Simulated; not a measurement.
# BeSe: thermal expansion from first principles

BeSe in the cubic space group F4̄3m, a = 5.224 Å. Computed with RPBE phonons from the program in the quasi-harmonic approximation.

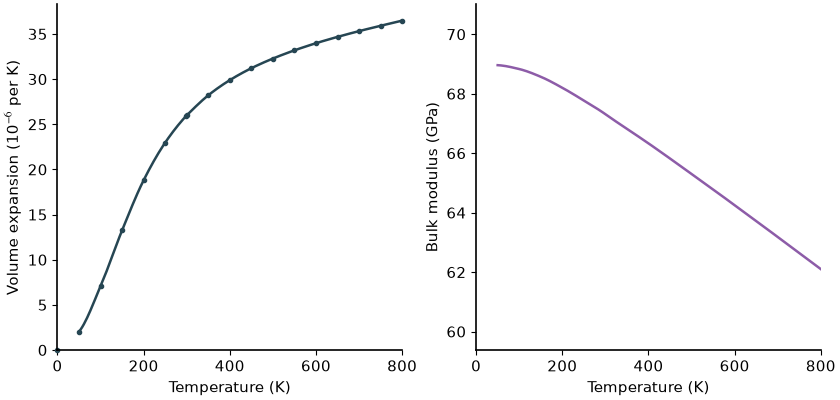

At 300 K the volume grows by 26.0 × 10⁻⁶ per kelvin, which is 8.7 × 10⁻⁶ for a length. The bulk modulus falls from 69 GPa near 0 K to 62 GPa at 800 K. These are quasi-harmonic values: phonons at several volumes, no other anharmonic effects.

Measured cost: 7.4 min on 2 threads of Intel Xeon 6975P-C (Granite Rapids), shared host (DFPT phonons and thermal expansion, RPBE, BeSe, 2 atoms, k-mesh 8×8×8, cutoff 487.2 eV, q-mesh 4×4×4).
